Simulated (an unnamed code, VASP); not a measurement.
# Cross-check of Sb2Pt (Geversite) between VASP and the unnamed code, part 2 of 2

Wanted: the spread between two codes on one cell, functional and k mesh.

VASP 6.6.1 and the unnamed code.

So far. Step 2 (VASP: single point, PBE): The run ends at a pressure of 0.13 GPa, with forces up to 0.069 eV/Å.

### 3. The unnamed code: single point, PBE

Level of this step: the unnamed code beside VASP: Kohn-Sham DFT, plane waves, PBE (unnamed code).

The unnamed code runs on its default PAW (the set named soft_2) files.

The same cell, functional, mesh and smearing now go to the unnamed code, which takes its cutoff from its data sets.

File input.yaml:

```yaml
crystal:
  lattice:
    - [0.0, 6.5460380674, 6.5460380674]
    - [6.5460380674, 0.0, 6.5460380674]
    - [6.5460380674, 6.5460380674, 0.0]
  atoms:
    - { symbol: Pt, position: [0.5, 0.0, 0.0] }
    - { symbol: Pt, position: [0.0, 0.5, 0.5] }
    - { symbol: Pt, position: [0.0, 0.0, 0.5] }
    - { symbol: Pt, position: [0.5, 0.5, 0.0] }
    - { symbol: Pt, position: [0.0, 0.5, 0.0] }
    - { symbol: Pt, position: [0.5, 0.0, 0.5] }
    - { symbol: Pt, position: [0.0, 0.0, 0.0] }
    - { symbol: Pt, position: [0.5, 0.5, 0.5] }
    - { symbol: Sb, position: [0.3124385079, 0.5626844761, 0.812438508] }
    - { symbol: Sb, position: [0.8124385079, 0.0626844761, 0.3124385079] }
    - { symbol: Sb, position: [0.5626844761, 0.8124385079, 0.312438508] }
    - { symbol: Sb, position: [0.0626844761, 0.312438508, 0.8124385079] }
    - { symbol: Sb, position: [0.812438508, 0.312438508, 0.5626844761] }
    - { symbol: Sb, position: [0.312438508, 0.812438508, 0.0626844761] }
    - { symbol: Sb, position: [0.312438508, 0.312438508, 0.3124385079] }
    - { symbol: Sb, position: [0.812438508, 0.812438508, 0.8124385079] }
    - { symbol: Sb, position: [0.1875614921, 0.9373155239, 0.687561492] }
    - { symbol: Sb, position: [0.687561492, 0.4373155238, 0.187561492] }
    - { symbol: Sb, position: [0.9373155239, 0.687561492, 0.187561492] }
    - { symbol: Sb, position: [0.4373155239, 0.1875614921, 0.687561492] }
    - { symbol: Sb, position: [0.687561492, 0.1875614921, 0.9373155238] }
    - { symbol: Sb, position: [0.1875614921, 0.6875614921, 0.4373155238] }
    - { symbol: Sb, position: [0.1875614921, 0.1875614921, 0.187561492] }
    - { symbol: Sb, position: [0.6875614921, 0.6875614921, 0.687561492] }
hamiltonian:
  xc: pbe
  pseudopotentials: { kind: paw }
kpoints:
  mp_grid: { grid: [3, 3, 3] }
scf:
  occupations: { method: methfessel_paxton, width: 0.2 }
  n_extra_bands: 10
output:
  forces: true
  stress: true
  eigenvalues: true
```

The run is started by

```sh
dft run input.yaml --threads 8 --pin off --max-ram 18432MiB --backend cpu --events-out ev --progress --plain --runs-dir out
```

Numbers of over 12 decimals in the logs are rounded to 6 here.

Output:

```text
scf.n_extra_bands = 10 over 192 filled bands (N_el = 384.0): the run solves 202 bands
Engine: dft, aarch64-unknown-linux-gnu
Pseudopotentials: kind: paw
Pseudopotential: Pt, paw, valence charge 18, recommended cutoff 420 eV (normal), Pt.paw
Pseudopotential: Sb, paw, valence charge 15, recommended cutoff 420 eV (normal), Sb.paw
Functional definition: PBE
  parameter kappa = 0.804
  parameter beta = 0.066725
  exchange = pbe_x(kappa = kappa, mu = beta*pi^2/3)
  correlation = pbe_c(beta = beta)
Crystal: 24 atoms, lattice volume = 561.004 Å³
Basis set: ecut = 420 eV, 10969 PW (Γ), exchange–correlation on 128×128×128 points (8 copies of the dense FFT grid, shifted against one another)
Bands: 202, of which v1, the nominal top of the filled ones, is band 192 counted from 1 (191 counted from 0)
Symmetry: 48 space group operations
Space group: Pa-3 (ITA 205), of the structure as read, at distance tolerance 8.2e-5 Å
k-points: 4 of 27
Non-local potential: Pt, projectors of the file, l = 0: 3, l = 1: 2, l = 2: 2, l = 3: 1
Non-local potential: Sb, projectors of the file, l = 0: 2, l = 1: 2, l = 2: 2, l = 3: 2
PAW form: soft (Blöchl's): semilocal exchange-correlation on the pseudo side does not see the compensation charge
PAW one-centre angular grid: Pt, 590 points (default); XC on 64 Gauss nodes
PAW one-centre angular grid: Sb, 590 points (default); XC on 64 Gauss nodes
Initial density: superposition of atomic densities (neutral atoms: chi_scale 0, normalization atom), corrected by the library's trained network
Initial wavefunctions: pseudopotential atomic-orbital guess
Functional: x = pbe(κ = 0.804, μ = 0.219515), c = pbe(β = 0.066725)
SCF iter   1: F=—  HF=-203947.118623 eV  |F-HF|=—  |Δ(HF+E_count)|=         —  Δρ=2.62e-3  dr2=4.62e-2  ethr=1.77e-3  ⟨swp⟩=5.0  Hψ=2949  notcnv=0
preconditioner: auto → Resta (q_TF=auto, 2.561 Å⁻¹)  ε∞=12.3  [insulator: Δε(μ)=0.293 eV  Ē_g=5.888 eV  σ=0.200 eV  W_gap=0.54  n_scr=168 (ndim 8)  ℏωp=19.8 eV  f_vac=0.000  D(μ)=4.51/eV (n_scr^D=14)  ε∞_Penn≈12.3]
SCF iter   2: F=—  HF=-203947.115315 eV  |F-HF|=—  |Δ(HF+E_count)|=   3.31e-3  S|Δr|=    0.00e0  Δρ=1.19e-3  dr2=5.62e-3  ethr=1.20e-5  ⟨swp⟩=2.0  Hψ=1351  notcnv=0
preconditioner: auto → Kerker (q_TF=auto, 2.561 Å⁻¹)  [metal: Δε(μ)=0.064 eV  Ē_g=5.867 eV  σ=0.200 eV  W_gap=0.26  n_scr=168 (ndim 8)  ℏωp=19.8 eV  f_vac=0.000  D(μ)=4.33/eV (n_scr^D=14)]
SCF iter   3: F=—  HF=-203947.116368 eV  |F-HF|=—  |Δ(HF+E_count)|=   1.05e-3  S|Δr|=    0.00e0  Δρ=7.02e-4  dr2=2.48e-3  ethr=1.46e-6  ⟨swp⟩=1.0  Hψ=804  notcnv=0
SCF iter   4: F=—  HF=-203947.116879 eV  |F-HF|=—  |Δ(HF+E_count)|=   5.11e-4  S|Δr|=    0.00e0  Δρ=1.66e-4  dr2=1.53e-4  ethr=6.46e-7  ⟨swp⟩=2.0  Hψ=1131  notcnv=0
SCF iter   5: F=—  HF=-203947.116828 eV  |F-HF|=—  |Δ(HF+E_count)|=   5.15e-5  S|Δr|=    0.00e0  Δρ=3.02e-5  dr2=6.15e-6  ethr=3.98e-8  ⟨swp⟩=2.0  Hψ=1131  notcnv=0
SCF iter   6: F=—  HF=-203947.117391 eV  |F-HF|=—  |Δ(HF+E_count)|=   5.64e-4  S|Δr|=    0.00e0  Δρ=9.61e-6  dr2=5.53e-7  ethr=1.60e-9  ⟨swp⟩=2.0  Hψ=1135  notcnv=0
SCF iter   7: F=-203947.117391 eV  HF=-203947.117391 eV  |F-HF|=1.32e-8  |Δ(HF+E_count)|=   1.42e-7  S|Δr|=    0.00e0  Δρ=2.44e-6  dr2=4.63e-8  ethr=2.60e-11  ⟨swp⟩=7.2  Hψ=3628  notcnv=0
SCF 1 converged in 7 iterations: F = -203947.117391 eV  dr2 = 4.63e-8
  greatest PAW one-centre occupation: 1.000 electrons in one spin orbital (limit 2), on the Pt atom at site 1 (counted from 0), in its partial waves of l = 0
SCF converged after 7 iterations
Stability not checked: this state was not tested for a lower state beside it, because cold or Methfessel-Paxton smearing, or corrected tetrahedra, fill the levels in a way that the test cannot read (fill_not_monotonic; see scf.lower_state_search)
Free energy (F): -203947.117391 eV
Harris-Foulkes:  -203947.117391 eV  (|F-HF|=1.32e-8)
Internal energy: -203947.108403 eV  (E = F + TS)
E sigma→0 (E₀):  -203947.115144 eV
Entropy (-TS):   -0.008988 eV (-0.375 meV/atom)
Fermi energy:    13.697197 eV
--- Per-component energies (eV) ---
  E_band       = -4264.935764
  E_kinetic    = 8422.207134
  E_local      = -40270.612865  (includes V_loc(G=0)·N_el)
  E_nonlocal   = 7401.159984
  E_hartree    = 17207.751246
  E_xc         = -4317.851366
  E_vxc        = -3975.348291  (∫ρ·V_xc dr)
  E_paw        = -148858.709400  (= ΣΔE_a)
  E_vpaw       = -10257.878626  (= ΣTr[D̂ρ^β])
  E_aug_tail   = 0.001580  (compensation charges beyond the density's cutoff)
  E_ewald      = -43531.054716
  E_smearing   = -0.008988  (= −TS)
  E_closure    = -0.000000  (closes the sum)
  Σ components = -203947.117391   (vs F -203947.117391, Δ=0.00e0)
--- Forces (eV/Å), atoms counted from 1 ---
  atom   1  Pt     0.00000000    -0.00000000    -0.00000000
  atom   2  Pt     0.00000000    -0.00000000    -0.00000000
  atom   3  Pt     0.00000000     0.00000000     0.00000000
  atom   4  Pt     0.00000000     0.00000000    -0.00000000
  atom   5  Pt     0.00000000     0.00000000    -0.00000000
  atom   6  Pt     0.00000000     0.00000000     0.00000000
  atom   7  Pt     0.00000000     0.00000000     0.00000000
  atom   8  Pt     0.00000000     0.00000000    -0.00000000
  atom   9  Sb    -0.01653635     0.01653635    -0.01653635
  atom  10  Sb    -0.01653635     0.01653635    -0.01653635
  atom  11  Sb     0.01653635    -0.01653635    -0.01653635
  atom  12  Sb     0.01653635    -0.01653635    -0.01653635
  atom  13  Sb    -0.01653635    -0.01653635     0.01653635
  atom  14  Sb    -0.01653635    -0.01653635     0.01653635
  atom  15  Sb     0.01653635     0.01653635     0.01653635
  atom  16  Sb     0.01653635     0.01653635     0.01653635
  atom  17  Sb     0.01653635    -0.01653635     0.01653635
  atom  18  Sb     0.01653635    -0.01653635     0.01653635
  atom  19  Sb    -0.01653635     0.01653635     0.01653635
  atom  20  Sb    -0.01653635     0.01653635     0.01653635
  atom  21  Sb     0.01653635     0.01653635    -0.01653635
  atom  22  Sb     0.01653635     0.01653635    -0.01653635
  atom  23  Sb    -0.01653635    -0.01653635    -0.01653635
  atom  24  Sb    -0.01653635    -0.01653635    -0.01653635
  max |Σ_I F_I| component: 4.86e-17 eV/Å
--- Stress (GPa, compression-positive) ---
        0.498287      -0.000000       0.000000
       -0.000000       0.498287      -0.000000
        0.000000      -0.000000       0.498287
  P = ⅓ Tr σ = 0.4983 GPa (4.983 kbar)
--- Band table (eV) ---
  k-point 0: bands = [... 188 lower, 13.0660, 13.1839, 13.1839, 13.1839, 13.5064, 13.5064, 13.5064, 13.5064, ... 6 higher]
  k-point 1: bands = [... 188 lower, 13.0360, 13.0360, 13.1528, 13.1528, 13.9798, 14.0885, 14.2955, 14.2955, ... 6 higher]
  k-point 2: bands = [... 188 lower, 12.9558, 12.9558, 12.9558, 13.4158, 14.0812, 14.1196, 14.2836, 14.7545, ... 6 higher]
  k-point 3: bands = [... 188 lower, 12.9034, 12.9034, 12.9708, 13.6989, 14.4228, 14.5207, 14.6567, 14.6567, ... 6 higher]
```

Wall time 8.2 s (8 threads of Arm Neoverse N1, shared host); peak memory 2.3 GiB.

Reading the cycles: dr2 is the Hartree energy of the density residual (eV), the measure of convergence; HF is the Harris–Foulkes estimate of the energy, which meets the free energy F at convergence.

The run ends at a pressure of 0.50 GPa, with forces up to 0.029 eV/Å.

### 4. Differences

Known differences besides the PAW data sets themselves: the data sets hold 384 valence electrons in the unnamed code (default PAW (the set named soft_2) files) and 160 in VASP; the cutoff is 420 eV in the unnamed code and 300 eV in VASP (PREC = Normal, projectors in real space). Total energies have different zeros and are not compared.

The two programs side by side:

```
      quantity  unnamed  VASP  difference
pressure (GPa)    0.50  0.13       +0.37
```

Forces on 10 of the 24 atoms, picked by the larger force of the two programs (eV/Å; atoms numbered as in POSCAR):

```
atom         unnamed x, y, z            VASP x, y, z
 Sb9   -0.017, 0.017, -0.017   -0.040, 0.040, -0.040
Sb10   -0.017, 0.017, -0.017   -0.040, 0.040, -0.040
Sb11   0.017, -0.017, -0.017   0.040, -0.040, -0.040
Sb12   0.017, -0.017, -0.017   0.040, -0.040, -0.040
Sb13   -0.017, -0.017, 0.017   -0.040, -0.040, 0.040
Sb14   -0.017, -0.017, 0.017   -0.040, -0.040, 0.040
Sb15     0.017, 0.017, 0.017     0.040, 0.040, 0.040
Sb16     0.017, 0.017, 0.017     0.040, 0.040, 0.040
Sb23  -0.017, -0.017, -0.017  -0.040, -0.040, -0.040
Sb24  -0.017, -0.017, -0.017  -0.040, -0.040, -0.040
```

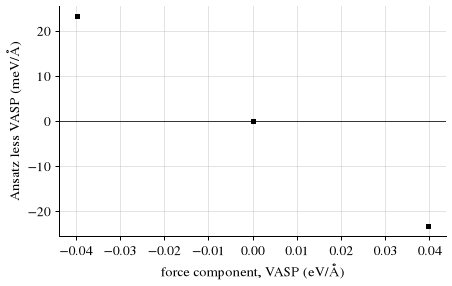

Difference of the force components against their size.

The forces differ by 19 meV/Å r.m.s., which is 58.4 % of the r.m.s. force of 0.03 eV/Å (both taken over all components). The unnamed code's pressure holds a Pulay correction of 0.06 GPa; VASP's holds none.

### 5. Further runs

The difference is large enough to ask for its cause, so further runs change the set-up of one program at a time, as the table lists.

```
                                    run  r.m.s. force difference (meV/Å)
                               as above                               19
The unnamed code's larger PAW set (cutoff 900 eV)                               20
```

The further unnamed-code run took 47 s on 8 threads of Arm Neoverse N1, shared host.

### 6. Summary of results

```yaml
r_m_s_force_difference_single_point_pbe: 19 meV/Å
```

In words: The r.m.s. force difference is 19 meV/Å (single point, PBE), beyond the 12 meV/Å picked in this series as the mark of a large difference. For single point, PBE: no further run halves the r.m.s. force difference; only the unnamed code's side was varied. 1 further run on this material is not shown. Differences of this kind measure data sets and numerical settings, not the functional's error against experiment.

[Lines on the potential files, build, host, timing and source positions are cut from VASP's logs without a mark.]

[Logs are printed without paths, hosts, clocks, repeated set-up lines and the standing remarks that a program may print on its own settings, such as how far it seeks lower states.]

[Hosts, paths, dates, database ids (printed as entryN), source tags and the programs' standing remarks are cut or masked in the printed files.]
